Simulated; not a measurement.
## Geometry relaxation, with input and output: MnAlAsS (part 1 of 3)

The run: geometry relaxation of MnAlAsS (interface cell, 12 atoms in the cell). Method and program: DFT PBE, scalar-relativistic, plane waves, PAW, spin-polarised.

The structure derives from an entry of the Crystallography Open Database. It belongs to a series of runs on one base structure; here: coherent stack. Figures and captions count atoms from 1; the log counts them from 0 in places.

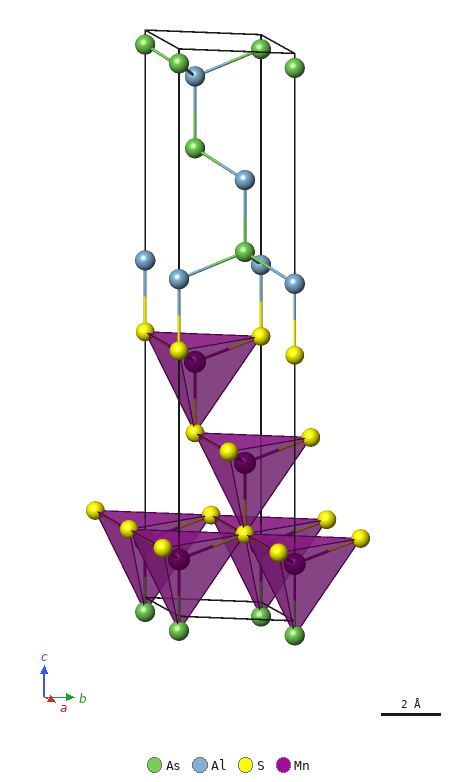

Figure 1. The input geometry (polyhedral view of the reduced cell, seen slightly off an axis; polyhedra are completed across the faces of the cell). An atom can appear more than once, as a periodic image.

## The input
```yaml
crystal:
  lattice:
    - [4.0500342353, 0.0, 0.0]
    - [-2.0250171176, 3.5074325339, 0.0]
    - [12.1499249501, -7.0147624406, 19.5647326244]
  atoms:
    - { symbol: As, position: [0.9488883703, 0.0511116297, 0.0255561888] }
    - { symbol: Al, position: [0.1977127356, -0.1977127356, 0.067811291] }
    - { symbol: As, position: [0.9441858316, 0.0558141684, 0.1945765975] }
    - { symbol: Al, position: [0.1930101969, -0.1930101969, 0.2368316997] }
    - { symbol: As, position: [0.9394832929, 0.0605167071, 0.3635970063] }
    - { symbol: Al, position: [0.1883076582, -0.1883076582, 0.4058521085] }
    - { symbol: S, position: [0.936366055, 0.063633945, 0.5318230745], spin: 0.14 }
    - { symbol: Mn, position: [0.191424896, -0.191424896, 0.5709593737], spin: 4.65 }
    - { symbol: S, position: [0.9410685937, 0.0589314063, 0.696135999], spin: 0.14 }
    - { symbol: Mn, position: [0.1961274347, -0.1961274347, 0.7352722982], spin: 4.65 }
    - { symbol: S, position: [0.9457711324, 0.0542288676, 0.8604489236], spin: 0.14 }
    - { symbol: Mn, position: [0.2008299734, -0.2008299734, 0.8995852228], spin: 4.65 }
basis:
  ecutwfc: 420
kpoints:
  mp_grid: { grid: [9, 9, 2] }
hamiltonian:
  xc: pbe
scf:
  occupations: { method: gaussian, width: 0.1 }
output:
  forces: true
  stress: true
  eigenvalues: true
  populations: true
  write_density: true
  write_potential: true
  elf: true
  volumetric_format: npy
magnetization:
  spin_polarized: true
relax:
  adjacent_minimum: "off"
  f_tol: 0.02
  max_steps: 70
  cell: { fix: [a, b, gamma], stress_tol: 0.15 }
```

Command:
```bash
dft run input.yaml --threads 2 --pin off --max-ram 5120MiB --backend cpu --events-out ev --progress --plain --runs-dir out
```

## Log
```
Warning: 4 symmetry operations that the atoms keep within the bar at which the run's group was sought (crystal.symmetry.tolerance 1.0e-5, or twice it) were not taken beside the 2 unitary ones that the detection took (of a slab, those that keep its plane). If the more symmetric cell is meant, write the vectors of crystal.lattice to more decimals, or, with the positions in fractional coordinates, give it by lengths and angles (which lays the cell in the standard orientation, to which the deck's other Cartesian keys then refer), with the lengths that are meant to be equal typed equal, the angles likewise, and each angle that the symmetry fixes typed at its exact value (of a frozen-density pass: in the run whose state it reads). The detection then takes those 4 too, where the atoms keep them as a group. The lattice (crystal.lattice as typed, or as saved on a frozen-density pass laid at its state's geometry) misses each of them by more than the tolerance, the farthest off changing a squared length by the fraction 1.8e-5. The run does not impose them: its cell is that one, or, where this deck is also told that its lattice was moved onto its group, that cell laid onto the operations that were taken. If the cell is strained on purpose, what lies past the tolerance is rightly left out.
Engine: dft, x86_64-unknown-linux-gnu
Pseudopotentials: kind: paw
Pseudopotential: As, paw, valence charge 15, recommended cutoff 420 eV (normal), As.paw
Pseudopotential: Al, paw, valence charge 3, recommended cutoff 420 eV (normal), Al.paw
Pseudopotential: S, paw, valence charge 6, recommended cutoff 420 eV (normal), S.paw
Pseudopotential: Mn, paw, valence charge 15, recommended cutoff 420 eV (normal), Mn.paw
Functional definition: PBE
  parameter kappa = 0.804
  parameter beta = 0.06672455060314922
  exchange = pbe_x(kappa = kappa, mu = beta*pi^2/3)
  correlation = pbe_c(beta = beta)
Crystal: 12 atoms, lattice volume = 277.921 Å³
Basis set: ecut = 420 eV, 5465 PW (Γ), exchange–correlation on 60×60×324 points (8 copies of the dense FFT grid, shifted against one another)
Bands: 79, of which v1, the nominal top of the filled ones, is band 59 counted from 1 (58 counted from 0)
Symmetry: 2 space group operations
Space group: Cm (ITA 8), of the structure as read, at distance tolerance 6.5e-5 Å
Magnetic group: BNS 8.32 (UNI 39), of the structure as read, at distance tolerance 6.5e-5 Å
k-points: 50 of 162 (time reversal used)
Non-local potential: As, projectors of the file, l = 0: 2, l = 1: 2, l = 2: 3, l = 3: 1
Non-local potential: Al, projectors of the file, l = 0: 2, l = 1: 2, l = 2: 1
Non-local potential: S, projectors of the file, l = 0: 2, l = 1: 2, l = 2: 2
Non-local potential: Mn, projectors of the file, l = 0: 3, l = 1: 2, l = 2: 3, l = 3: 1
PAW form: soft (Blöchl's): semilocal exchange-correlation on the pseudo side does not see the compensation charge
PAW one-centre angular grid: As, 590 points (default); XC on 64 Gauss nodes
PAW one-centre angular grid: Al, 110 points (default); XC on 64 Gauss nodes
PAW one-centre angular grid: S, 110 points (default); XC on 64 Gauss nodes
PAW one-centre angular grid: Mn, 590 points (default); XC on 64 Gauss nodes
Initial density: superposition of atomic densities (chi_scale 0.1, normalization cell, long waves 7 % of neutral atoms (reshape's long-wave potential 1.07 eV rms, cloud 2.44 Å wide))
Starting moments: Σ|m| = 14.37 μB on 6 of 12 sites
Initial wavefunctions: pseudopotential atomic-orbital guess
Functional: x = pbe(κ = 0.804, μ = 0.2195149727645171), c = pbe(β = 0.06672455060314922)
SCF iter   1: F=—  HF=-30590.196841 eV  |F-HF|=—  |Δ(HF+E_count)|=         —  Δρ=4.03e-2 (↑4.03e-2 ↓3.75e-2)  dr2=4.43e1  dr2_m=1.46e-1  M=13.637 μB ∫|m|=13.759 μB  β_m=0.30  ethr=3.10e-3  ⟨swp⟩=7.2  Hψ=30783  notcnv=0  defer=21
Mixer restart at iter 1: flushing history
preconditioner: auto → Kerker (q_TF=auto, 2.362 Å⁻¹)  [metal: Δε(μ)=0.010 eV  Ē_g=7.914 eV  σ=0.100 eV  W_gap=0.05  n_scr=68 (ndim 8)  ℏωp=17.7 eV  f_vac=0.000  D(μ)=5.80/eV (n_scr^D=42)]
spin=Collinear: Kerker preconditioning applied to the charge; magnetization (m = ρ↑ − ρ↓) channel mixes plain (no charge-response kernel on spin).
SCF iter   2: F=—  HF=-30589.632303 eV  |F-HF|=—  |Δ(HF+E_count)|=   5.65e-1  Δρ=2.09e-2 (↑1.76e-2 ↓2.09e-2)  dr2=2.53e1  dr2_m=4.98e-2  M=13.851 μB ∫|m|=13.941 μB  β_m=0.43  ethr=3.10e-3  ⟨swp⟩=2.8  Hψ=16543  notcnv=0  defer=944
SCF iter   3: F=—  HF=-30589.715952 eV  |F-HF|=—  |Δ(HF+E_count)|=   8.36e-2  Δρ=8.61e-3 (↑7.98e-3 ↓8.61e-3)  dr2=1.30e1  dr2_m=1.11e-2  M=14.194 μB ∫|m|=14.232 μB  β_m=0.55  ethr=3.10e-3  ⟨swp⟩=2.8  Hψ=11844  notcnv=0  defer=908
SCF iter   4: F=—  HF=-30589.305914 eV  |F-HF|=—  |Δ(HF+E_count)|=   4.10e-1  Δρ=8.97e-3 (↑5.26e-3 ↓8.97e-3)  dr2=3.23e0  dr2_m=5.30e-2  M=14.851 μB ∫|m|=14.862 μB  β_m=0.78  ethr=3.10e-3  ⟨swp⟩=2.8  Hψ=10692  notcnv=0  defer=859
SCF iter   5: F=—  HF=-30589.514379 eV  |F-HF|=—  |Δ(HF+E_count)|=   2.08e-1  Δρ=1.03e-2 (↑1.03e-2 ↓3.27e-3)  dr2=1.83e0  dr2_m=3.87e-2  M=14.990 μB ∫|m|=15.000 μB  β_m=0.67  ethr=2.76e-3  ⟨swp⟩=2.8  Hψ=14801  notcnv=0  defer=806
SCF iter   6: F=—  HF=-30589.273996 eV  |F-HF|=—  |Δ(HF+E_count)|=   2.40e-1  Δρ=3.86e-3 (↑3.12e-3 ↓3.86e-3)  dr2=1.05e0  dr2_m=5.32e-3  M=14.997 μB ∫|m|=15.010 μB  β_m=0.74  ethr=1.57e-3  ⟨swp⟩=2.0  Hψ=10528  notcnv=0  defer=814
SCF iter   7: F=—  HF=-30589.251669 eV  |F-HF|=—  |Δ(HF+E_count)|=         —  Δρ=3.80e-3 (↑2.37e-3 ↓3.80e-3)  dr2=6.53e-1  dr2_m=8.61e-3  M=14.979 μB ∫|m|=14.991 μB  β_m=0.74  ethr=8.97e-4  ⟨swp⟩=2.1  Hψ=9573  notcnv=0  defer=820
SCF iter   8: F=—  HF=-30589.239688 eV  |F-HF|=—  |Δ(HF+E_count)|=   1.20e-2  Δρ=2.90e-3 (↑1.89e-3 ↓2.90e-3)  dr2=4.40e-1  dr2_m=5.32e-3  M=14.953 μB ∫|m|=14.965 μB  β_m=0.28  ethr=5.58e-4  ⟨swp⟩=1.7  Hψ=8550  notcnv=0  defer=809
SCF iter   9: F=—  HF=-30589.199010 eV  |F-HF|=—  |Δ(HF+E_count)|=   4.07e-2  Δρ=2.87e-3 (↑2.50e-3 ↓2.87e-3)  dr2=8.30e-2  dr2_m=1.24e-2  M=14.809 μB ∫|m|=14.825 μB  β_m=0.31  ethr=3.76e-4  ⟨swp⟩=2.2  Hψ=9147  notcnv=0  defer=809
SCF iter  10: F=—  HF=-30589.210706 eV  |F-HF|=—  |Δ(HF+E_count)|=   1.17e-2  Δρ=1.78e-3 (↑1.43e-3 ↓1.78e-3)  dr2=6.52e-2  dr2_m=3.71e-3  M=14.681 μB ∫|m|=14.700 μB  β_m=0.83  ethr=7.10e-5  ⟨swp⟩=2.2  Hψ=10720  notcnv=0  defer=817
SCF iter  11: F=—  HF=-30589.217959 eV  |F-HF|=—  |Δ(HF+E_count)|=   7.25e-3  Δρ=8.79e-4 (↑7.13e-4 ↓8.79e-4)  dr2=3.12e-2  dr2_m=5.75e-4  M=14.791 μB ∫|m|=14.806 μB  β_m=0.76  ethr=5.57e-5  ⟨swp⟩=2.3  Hψ=10831  notcnv=0  defer=834
SCF iter  12: F=—  HF=-30589.217011 eV  |F-HF|=—  |Δ(HF+E_count)|=   9.47e-4  Δρ=3.83e-4 (↑3.83e-4 ↓2.70e-4)  dr2=8.45e-3  dr2_m=8.90e-5  M=14.756 μB ∫|m|=14.772 μB  β_m=0.80  ethr=2.67e-5  ⟨swp⟩=1.8  Hψ=9137  notcnv=0  defer=831
SCF iter  13: F=—  HF=-30589.216688 eV  |F-HF|=—  |Δ(HF+E_count)|=   3.24e-4  Δρ=2.98e-4 (↑2.98e-4 ↓1.81e-4)  dr2=4.36e-3  dr2_m=5.96e-5  M=14.740 μB ∫|m|=14.756 μB  β_m=0.75  ethr=7.22e-6  ⟨swp⟩=2.2  Hψ=12693  notcnv=0  defer=831
SCF iter  14: F=—  HF=-30589.216627 eV  |F-HF|=—  |Δ(HF+E_count)|=   6.06e-5  Δρ=2.18e-4 (↑2.18e-4 ↓1.73e-4)  dr2=3.29e-3  dr2_m=2.45e-5  M=14.737 μB ∫|m|=14.753 μB  β_m=0.79  ethr=3.73e-6  ⟨swp⟩=2.1  Hψ=9906  notcnv=0  defer=831
SCF iter  15: F=—  HF=-30589.216539 eV  |F-HF|=—  |Δ(HF+E_count)|=   8.83e-5  Δρ=1.58e-4 (↑1.58e-4 ↓6.24e-5)  dr2=1.43e-3  dr2_m=1.10e-5  M=14.749 μB ∫|m|=14.765 μB  β_m=0.68  ethr=2.81e-6  ⟨swp⟩=1.2  Hψ=8032  notcnv=0  defer=829
SCF iter  16: F=—  HF=-30589.216416 eV  |F-HF|=—  |Δ(HF+E_count)|=   1.23e-4  Δρ=1.21e-4 (↑1.07e-4 ↓1.21e-4)  dr2=1.10e-3  dr2_m=9.77e-6  M=14.743 μB ∫|m|=14.759 μB  β_m=0.64  ethr=1.22e-6  ⟨swp⟩=1.3  Hψ=7949  notcnv=0  defer=829
SCF iter  17: F=—  HF=-30589.216334 eV  |F-HF|=—  |Δ(HF+E_count)|=   8.19e-5  Δρ=1.04e-4 (↑1.03e-4 ↓1.04e-4)  dr2=3.37e-4  dr2_m=9.12e-6  M=14.755 μB ∫|m|=14.771 μB  β_m=0.71  ethr=9.39e-7  ⟨swp⟩=1.5  Hψ=8414  notcnv=0  defer=829
SCF iter  18: F=—  HF=-30589.216352 eV  |F-HF|=—  |Δ(HF+E_count)|=   1.82e-5  Δρ=4.55e-5 (↑4.55e-5 ↓3.43e-5)  dr2=1.08e-4  dr2_m=2.01e-6  M=14.752 μB ∫|m|=14.768 μB  β_m=0.84  ethr=2.88e-7  ⟨swp⟩=1.7  Hψ=8110  notcnv=0  defer=829
SCF iter  19: F=—  HF=-30589.216347 eV  |F-HF|=—  |Δ(HF+E_count)|=   5.21e-6  Δρ=3.90e-5 (↑3.90e-5 ↓2.12e-5)  dr2=4.98e-5  dr2_m=5.38e-7  M=14.752 μB ∫|m|=14.768 μB  β_m=0.76  ethr=9.24e-8  ⟨swp⟩=1.7  Hψ=8866  notcnv=0  defer=829
SCF iter  20: F=—  HF=-30589.216364 eV  |F-HF|=—  |Δ(HF+E_count)|=   1.67e-5  Δρ=2.10e-5 (↑2.10e-5 ↓1.69e-5)  dr2=2.13e-5  dr2_m=9.54e-8  M=14.752 μB ∫|m|=14.768 μB  β_m=0.77  ethr=4.26e-8  ⟨swp⟩=2.1  Hψ=11204  notcnv=0  defer=829
SCF iter  21: F=—  HF=-30589.216364 eV  |F-HF|=—  |Δ(HF+E_count)|=   1.02e-7  Δρ=1.30e-5 (↑1.30e-5 ↓8.49e-6)  dr2=4.65e-6  dr2_m=5.16e-8  M=14.753 μB ∫|m|=14.769 μB  β_m=0.76  ethr=1.82e-8  ⟨swp⟩=2.1  Hψ=12389  notcnv=0  defer=829
SCF iter  22: F=—  HF=-30589.216364 eV  |F-HF|=—  |Δ(HF+E_count)|=   6.02e-8  Δρ=1.34e-5 (↑1.34e-5 ↓9.38e-6)  dr2=4.34e-6  dr2_m=6.26e-8  M=14.753 μB ∫|m|=14.769 μB  β_m=0.70  ethr=3.97e-9  ⟨swp⟩=2.0  Hψ=12546  notcnv=0  defer=829
SCF iter  23: F=—  HF=-30589.216364 eV  |F-HF|=—  |Δ(HF+E_count)|=   3.98e-8  Δρ=3.43e-6 (↑2.68e-6 ↓3.43e-6)  dr2=3.18e-7  dr2_m=7.52e-9  M=14.753 μB ∫|m|=14.769 μB  β_m=0.85  ethr=3.71e-9  ⟨swp⟩=1.2  Hψ=7949  notcnv=0  defer=829
SCF iter  24: F=-30589.216364 eV  HF=-30589.216364 eV  |F-HF|=8.83e-8  |Δ(HF+E_count)|=   8.10e-8  Δρ=3.00e-6 (↑3.00e-6 ↓2.14e-6)  dr2=8.95e-8  dr2_m=1.28e-9  M=14.753 μB ∫|m|=14.769 μB  ethr=8.55e-11  ⟨swp⟩=15.1  Hψ=60327  notcnv=0
SCF 1 converged in 24 iterations: F = -30589.216364 eV  dr2 = 8.95e-8
  greatest PAW one-centre occupation: 1.003 electrons in one spin orbital (limit 2), on the Mn atom at site 7 (counted from 0), in its partial waves of l = 1
relax step   1: F+E_penalty+E_count = -30589.21636400 eV  Δ(F+E_penalty+E_count) = +0.000e0 eV  max|allowed force component| = 7.804e-1 eV/Å  Δτ_max = 0.0000 Å  P = -0.909 GPa  Ω = 277.921 Å³  fix = [a, b, gamma]  reactions: a -1.010, b -1.010 GPa; gamma +0.583 GPa/rad  (24 SCF iters, dr2 threshold 1.00e-7 eV, accepted)
Crystal: 12 atoms, lattice volume = 276.293 Å³
Basis set: ecut = 420 eV, 5417 PW (Γ), exchange–correlation on 60×60×324 points (8 copies of the dense FFT grid, shifted against one another)
Initial density: handed on by an earlier stage of this run
Starting moments: Σ|m| = 14.37 μB on 6 of 12 sites; this step starts from the density that it was given
Initial wavefunctions: those handed on with the density
iter 1 solved again at ethr=8.46e-5 eV; its pass at ethr=3.10e-3 eV (dr2=9.89e-2 eV) is discarded
```

Timing: the PBE cell relaxation behind this (12 atoms in its input) took 6.2 min of wall time on 2 threads of AMD EPYC 9R45 (Zen 5), with a peak memory of 1.9 GiB. The host was shared, and the program was a development build.
